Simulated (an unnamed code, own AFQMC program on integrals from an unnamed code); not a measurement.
# BGeH (singlet): AFQMC on the coupled-cluster ladder at distance Ge1–B2 = 1.963 Å, cc-pVDZ, part 2 of 3

unnamed code, Gaussian basis, and an in-house AFQMC program on its integrals; all values are calculated; cc-pVDZ, frozen cores.

**11. Phaseless AFQMC, single-determinant trial on RHF**

It reads the integrals that the CCSD(T) run on this determinant wrote.

Run with:

```sh
$ afqmc ham --method phaseless --trial hf --walkers 220 --populations 1 --least-time 40 --time-step 0.005 --steps-per-block 20 --equilibration-blocks 112 --max-blocks 600 --target-error 0.00102 --factor-cut 1e-05 --seed 7671 --taylor-order 6
```

The log of the run:

```text
orbitals 31  electrons 4 4  factors 236 of 506
reference energy -2100.47365865 Eh
CCSD correlation -0.17231671 Eh in 13 cycles, weight of the determinant in the CISD state 0.8519
energy of the start -2100.473659 Eh
 block  time / (1/Eh)  mean weight  energy / Eh
     1     0.100  1.0002  -2100.497998
     2     0.200  1.0009  -2100.517092
     3     0.300  1.0010  -2100.535127
     4     0.400  1.0008  -2100.549828
     5     0.500  1.0007  -2100.558993
     6     0.600  1.0007  -2100.570920
     7     0.700  1.0012  -2100.577070
     8     0.800  1.0010  -2100.588760
     9     0.900  0.9998  -2100.594074
    10     1.000  0.9993  -2100.598161
    18     1.800  1.0005  -2100.618651
    35     3.500  1.0006  -2100.633421
    52     5.200  0.9989  -2100.667453
    69     6.900  1.0003  -2100.654600
    86     8.600  0.9999  -2100.644000
   103    10.300  1.0000  -2100.661584
   120    12.000  0.9997  -2100.651217
   137    13.700  1.0011  -2100.658173
   154    15.400  0.9991  -2100.649511
   171    17.100  1.0001  -2100.700927
   188    18.800  0.9998  -2100.657215
   205    20.500  1.0008  -2100.651914
   222    22.200  0.9995  -2100.655724
   239    23.900  1.0012  -2100.672184
   256    25.600  1.0007  -2100.652069
   273    27.300  1.0000  -2100.646072
   290    29.000  0.9998  -2100.647934
   307    30.700  1.0001  -2100.663388
   324    32.400  1.0007  -2100.647703
   341    34.100  1.0007  -2100.646853
   358    35.800  0.9995  -2100.655380
   375    37.500  1.0003  -2100.694973
   392    39.200  0.9999  -2100.646772
   409    40.900  1.0005  -2100.650553
   426    42.600  0.9987  -2100.655408
   443    44.300  0.9998  -2100.651866
   460    46.000  0.9994  -2100.652183
   477    47.700  1.0002  -2100.655561
   494    49.400  0.9999  -2100.657977
   511    51.100  0.9997  -2100.643119
   528    52.800  1.0015  -2100.671587
   545    54.500  0.9993  -2100.655130
   562    56.200  0.9994  -2100.656396
   579    57.900  1.0005  -2100.670723
   596    59.600  1.0013  -2100.654095
   613    61.300  0.9985  -2100.659366
   630    63.000  1.0000  -2100.642681
   647    64.700  0.9999  -2100.655516
   664    66.400  1.0000  -2100.673011
   681    68.100  0.9990  -2100.640766
   698    69.800  0.9997  -2100.650050
blocks merged  error / Eh  count
     1  0.000463  600
     2  0.000606  300
     4  0.000796  150
     8  0.000980  75
    16  0.001161  37
    32  0.001297  18
    64  0.001618  9
energy -2100.655375 +/- 0.001297 Eh
```

Energy -57161.7448 ± 0.0353 eV. Caveats: constraint bias not in the error. The error still grows with block length (0.0316 to 0.0440 eV), so the bar may be too small.

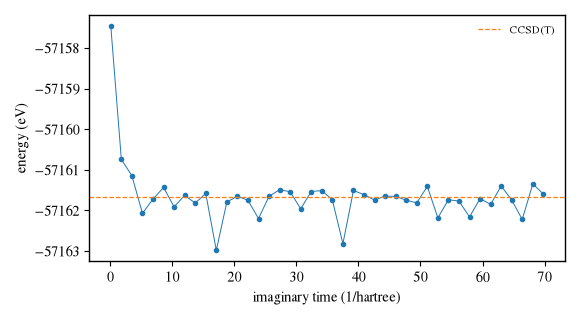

Block energies along the walk.

**12. Free-projection AFQMC, CISD trial on RHF**

It reads the integrals that the CCSD(T) run on this determinant wrote.

Run with:

```sh
$ afqmc ham --method free --trial cisd --walkers 110 --time-step 0.03 --max-blocks 80 --target-error 0.00034 --factor-cut 1e-05 --seed 7181 --times 0,0.3,0.6,1.2,1.8,2.4,3.6,4.8,6 --taylor-order 8
```

The log of the run:

```text
orbitals 31  electrons 4 4  factors 236 of 506
reference energy -2100.47365865 Eh
CCSD correlation -0.17231671 Eh in 13 cycles, weight of the determinant in the CISD state 0.8519
repeat  energy at the last time / Eh  error
    10  -2100.654226  0.002110
    20  -2100.655772  0.001414
    30  -2100.655882  0.001040
    40  -2100.655851  0.000881
    50  -2100.655433  0.000726
    60  -2100.655269  0.000638
    70  -2100.655277  0.000608
    80  -2100.655207  0.000575
time / (1/Eh)  energy / Eh  error  mean overlap
  0.00  -2100.646021  0.000156  1.1738
  0.30  -2100.649504  0.000178  1.1805
  0.60  -2100.651309  0.000181  1.1864
  1.20  -2100.653117  0.000207  1.1936
  1.80  -2100.654217  0.000203  1.1972
  2.40  -2100.654820  0.000276  1.1948
  3.60  -2100.654714  0.000286  1.2113
  4.80  -2100.654678  0.000420  1.2179
  6.00  -2100.655207  0.000575  1.2145
energy -2100.655207 +/- 0.000575 Eh
```

Energy -57161.7402 ± 0.0157 eV. Caveats: remainder of the start not in the error; error above the target.

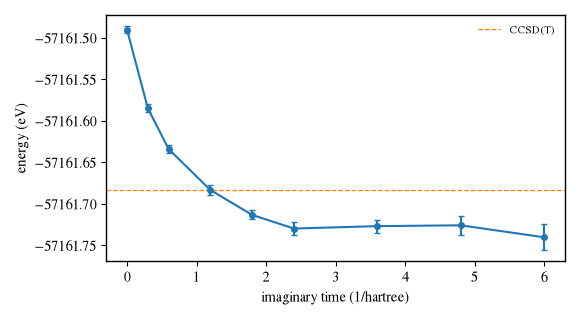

Energy against projection time, with error bars.

**13. Phaseless AFQMC, CISD trial on RHF (settings varied)**

It reads the integrals that the CCSD(T) run on this determinant wrote.

Run with:

```sh
$ afqmc ham --method phaseless --trial cisd --walkers 160 --populations 1 --least-time 40 --time-step 0.04 --steps-per-block 5 --equilibration-blocks 15 --max-blocks 100 --target-error 0.00068 --factor-cut 1e-05 --seed 8111 --taylor-order 4
```

The log of the run:

```text
orbitals 31  electrons 4 4  factors 236 of 506
reference energy -2100.47365865 Eh
CCSD correlation -0.17231671 Eh in 13 cycles, weight of the determinant in the CISD state 0.8519
energy of the start -2100.645975 Eh
 block  time / (1/Eh)  mean weight  energy / Eh
     1     0.200  1.0014  -2100.644037
     2     0.400  0.9959  -2100.644050
     3     0.600  0.9911  -2100.644532
     4     0.800  0.9980  -2100.645169
     5     1.000  0.9989  -2100.647263
     6     1.200  1.0031  -2100.648133
     7     1.400  1.0109  -2100.649255
     8     1.600  0.9997  -2100.650521
     9     1.800  0.9999  -2100.650355
    10     2.000  0.9898  -2100.650051
    11     2.200  1.0056  -2100.649483
    13     2.600  0.9916  -2100.651142
    15     3.000  0.9946  -2100.650517
    17     3.400  0.9943  -2100.653113
    19     3.800  1.0064  -2100.653441
    21     4.200  1.0029  -2100.649513
    23     4.600  0.9939  -2100.650560
    25     5.000  1.0010  -2100.653222
    27     5.400  0.9999  -2100.653142
    29     5.800  1.0002  -2100.654183
    31     6.200  1.0039  -2100.652840
    33     6.600  0.9955  -2100.652470
    35     7.000  0.9921  -2100.654237
    37     7.400  0.9972  -2100.653164
    39     7.800  0.9922  -2100.653194
    41     8.200  0.9937  -2100.653489
    43     8.600  1.0045  -2100.656106
    45     9.000  1.0012  -2100.652393
    47     9.400  0.9987  -2100.655901
    49     9.800  1.0000  -2100.652922
    51    10.200  0.9997  -2100.659603
    53    10.600  1.0002  -2100.662692
    55    11.000  0.9916  -2100.660797
    57    11.400  1.0027  -2100.654611
    59    11.800  0.9914  -2100.655068
    61    12.200  1.0043  -2100.655585
    63    12.600  0.9968  -2100.652405
    65    13.000  1.0045  -2100.657073
    67    13.400  0.9987  -2100.656379
    69    13.800  1.0026  -2100.654013
    71    14.200  1.0002  -2100.653765
    73    14.600  0.9986  -2100.658437
    75    15.000  0.9978  -2100.650745
    77    15.400  1.0011  -2100.653297
    79    15.800  0.9985  -2100.656009
    81    16.200  1.0063  -2100.654598
    83    16.600  1.0090  -2100.656346
    85    17.000  0.9938  -2100.658507
    87    17.400  1.0017  -2100.658638
    89    17.800  0.9949  -2100.661600
    91    18.200  0.9817  -2100.654575
    93    18.600  1.0053  -2100.653016
    95    19.000  0.9980  -2100.652819
    97    19.400  0.9977  -2100.649952
    99    19.800  1.0062  -2100.654592
   101    20.200  1.0006  -2100.652671
   103    20.600  1.0029  -2100.655475
   105    21.000  0.9970  -2100.656272
   107    21.400  0.9925  -2100.658979
   109    21.800  0.9906  -2100.660551
   111    22.200  1.0011  -2100.662349
   113    22.600  1.0049  -2100.655372
   115    23.000  0.9852  -2100.654614
blocks merged  error / Eh  count
     1  0.000296  100
     2  0.000388  50
     4  0.000498  25
     8  0.000613  12
energy -2100.654891 +/- 0.000498 Eh
```

Energy -57161.7316 ± 0.0135 eV. The run doesn't count as converged. Caveats: constraint bias not in the error; error not settled. The error still grows with block length (0.0106 to 0.0167 eV), so the bar may be too small.

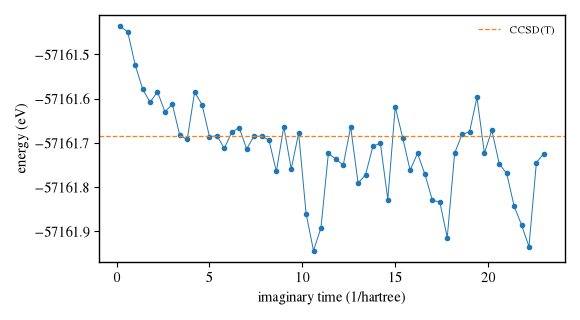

Block energies along the walk.

**14. Phaseless AFQMC, first-order trial on RHF (settings varied)**

It reads the integrals that the CCSD(T) run on this determinant wrote.

Run with:

```sh
$ afqmc ham --method phaseless --trial mp1 --walkers 40 --populations 1 --least-time 40 --time-step 0.04 --steps-per-block 25 --equilibration-blocks 6 --max-blocks 60 --target-error 0.00068 --factor-cut 1e-05 --seed 8108 --taylor-order 6
```

The log of the run:

```text
orbitals 31  electrons 4 4  factors 236 of 506
reference energy -2100.47365865 Eh
CCSD correlation -0.17231671 Eh in 13 cycles, weight of the determinant in the CISD state 0.8519
energy of the start -2100.611174 Eh
 block  time / (1/Eh)  mean weight  energy / Eh
     1     1.000  1.0162  -2100.637114
     2     2.000  1.0028  -2100.638260
     3     3.000  1.0119  -2100.640493
     4     4.000  0.9959  -2100.648418
     5     5.000  1.0017  -2100.659237
     6     6.000  0.9883  -2100.648050
     7     7.000  0.9862  -2100.672596
     8     8.000  1.0114  -2100.650490
     9     9.000  0.9826  -2100.655922
    10    10.000  1.0097  -2100.651536
    11    11.000  1.0053  -2100.654143
    12    12.000  1.0059  -2100.664502
    13    13.000  0.9887  -2100.661687
    14    14.000  0.9997  -2100.646620
    15    15.000  0.9936  -2100.650231
    16    16.000  0.9995  -2100.647000
    17    17.000  0.9876  -2100.643914
    18    18.000  0.9707  -2100.642370
    19    19.000  1.0223  -2100.647991
    20    20.000  1.0067  -2100.653637
    21    21.000  0.9970  -2100.650196
    22    22.000  1.0122  -2100.648152
    23    23.000  1.0008  -2100.640584
    24    24.000  0.9998  -2100.650235
    25    25.000  0.9924  -2100.653134
    26    26.000  0.9961  -2100.664181
    27    27.000  0.9967  -2100.669567
    28    28.000  0.9956  -2100.659802
    29    29.000  1.0005  -2100.677680
    30    30.000  1.0031  -2100.656645
    31    31.000  1.0054  -2100.655233
    32    32.000  0.9896  -2100.654662
    33    33.000  1.0016  -2100.654625
    34    34.000  1.0164  -2100.647820
    35    35.000  0.9943  -2100.657197
    36    36.000  1.0115  -2100.657574
    37    37.000  0.9996  -2100.656322
    38    38.000  0.9916  -2100.660955
    39    39.000  1.0055  -2100.665126
    40    40.000  0.9939  -2100.672684
    41    41.000  0.9883  -2100.658479
    42    42.000  0.9949  -2100.651639
    43    43.000  1.0069  -2100.654711
    44    44.000  1.0059  -2100.656694
    45    45.000  1.0011  -2100.650376
    46    46.000  1.0033  -2100.660884
    47    47.000  1.0127  -2100.664963
    48    48.000  1.0005  -2100.649644
    49    49.000  0.9974  -2100.650049
    50    50.000  1.0030  -2100.675696
    51    51.000  1.0000  -2100.660301
    52    52.000  1.0107  -2100.652490
    53    53.000  1.0097  -2100.671126
    54    54.000  0.9964  -2100.673818
    55    55.000  0.9896  -2100.655179
    56    56.000  0.9975  -2100.662655
    57    57.000  0.9936  -2100.645968
    58    58.000  0.9886  -2100.677526
    59    59.000  1.0109  -2100.667271
    60    60.000  1.0059  -2100.658879
    61    61.000  1.0180  -2100.651051
    62    62.000  0.9987  -2100.666822
    63    63.000  0.9812  -2100.674082
    64    64.000  1.0023  -2100.656974
    65    65.000  1.0185  -2100.661307
    66    66.000  1.0100  -2100.641080
blocks merged  error / Eh  count
     1  0.001206  60
     2  0.001237  30
     4  0.001397  15
energy -2100.657400 +/- 0.001237 Eh
```

Energy -57161.7999 ± 0.0337 eV. The run doesn't count as converged. Caveats: constraint bias not in the error; error not settled; error above the target.

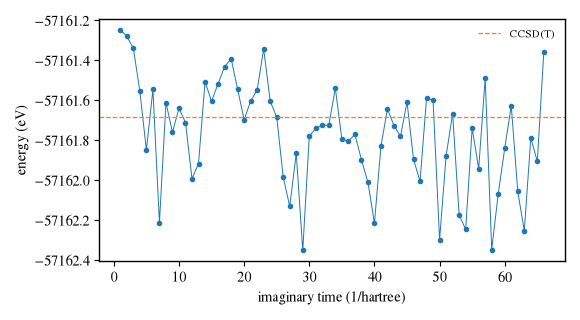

Block energies along the walk.

**15. UHF**

Contents of in.yaml:

```yaml
crystal:
  periodic: [false, false, false]
  atoms:
    - {symbol: Ge, position_ang: [0.000000, 0.000000, 1.704490]}
    - {symbol: B, position_ang: [0.000000, 0.000000, -0.258320]}
    - {symbol: H, position_ang: [0.000000, 0.000000, -1.446169]}
basis:
  gaussian: {orbitals: cc-pVDZ}
magnetization: {spin_polarized: true, initial_magnetization: 0}
hamiltonian: {xc: hf}
output: {orbitals: {seedname: orbitals}}
```

Run with:

```sh
$ dft run in.yaml --threads 1 --pin off --events-out ev --progress --plain --max-ram 1382MiB
```

The log of the run, shortened:

```text
Functional definition: HF
  name "HF"
  cite "Fock, Z. Phys. 61, 126 (1930) doi:10.1007/BF01340294"
  parent pbe
[...]
506 factors; integrals over basis functions are off by at most 9.9e-4 eV
[...]
mean field -57157.66740098 eV, -2100.5055341274 hartree, gradient 1.3e-5 eV, S^2 1.010695; 6 other end points of the search recorded, 0 dependent functions left out
reference -57157.66740098 eV, -2100.5055341274 hartree; 19, 19 occupied and 27, 27 virtual orbitals, 506 factors
Total energy: -57157.66740098 eV, -2100.5055341274 hartree
```

It took 2.5 s on 1 thread of Intel Xeon Platinum 8488C (Sapphire Rapids), shared host.

From the report: ⟨S²⟩ of the determinant 1.011 (pure singlet: 0.00). The determinant is far from a pure spin state, so its energy mixes those of several spin states (harmless only where they are near-degenerate, as at dissociation).

**16. CCSD(T) on UHF**

Edit in.yaml of step 15 so:

```diff
@@ -9,3 +9,2 @@
 magnetization: {spin_polarized: true, initial_magnetization: 0}
-hamiltonian: {xc: hf}
-output: {orbitals: {seedname: orbitals}}
+correlation: {method: ccsd_t, electrons: outside_noble_gas, hamiltonian_folder: ham}
```

The command is unchanged.

The log of the run, shortened:

```text
Functional definition: HF
  name "HF"
  cite "Fock, Z. Phys. 61, 126 (1930) doi:10.1007/BF01340294"
  parent pbe
[...]
506 factors; integrals over basis functions are off by at most 9.9e-4 eV
[...]
mean field -57157.66740098 eV, -2100.5055341274 hartree, gradient 2.1e-6 eV, S^2 1.010695; 21 other end points of the search recorded, 0 dependent functions left out
determinant -57157.66740098 eV, -2100.5055341274 hartree, with singles and doubles -57161.94494495 eV, -2100.6627309690 hartree
[...]
reference -57157.66740098 eV, -2100.5055341274 hartree; 4, 4 occupied and 27, 27 virtual orbitals, 506 factors
second order -3.41977971 eV of doubles, -0.00000000 eV of singles
cycle   1  -4.28379417 eV  change   -1.8e-6 eV  update   1.3e-6
perturbative correction -0.19396127 eV, -0.0071279451 hartree
WARN: the results are in doubt because among natural orbitals full CI differs from the method by +0.524 eV
Total energy: -57162.14515642 eV, -2100.6700886047 hartree
In doubt: among natural orbitals full CI differs from the method by +0.524 eV
```

Wall time 11 s (1 thread of Intel Xeon Platinum 8488C (Sapphire Rapids), shared host).

From the report: ⟨S²⟩ of the determinant 1.011 (pure singlet: 0.00); correlation -4.4778 eV; T1 0.016; largest double amplitude 0.14. The determinant is far from a pure spin state, so its energy mixes those of several spin states (harmless only where they are near-degenerate, as at dissociation). Mind the lines of doubt at the end of the log.

This run also writes the integrals to the folder ham.

[end of part 2 of 3]
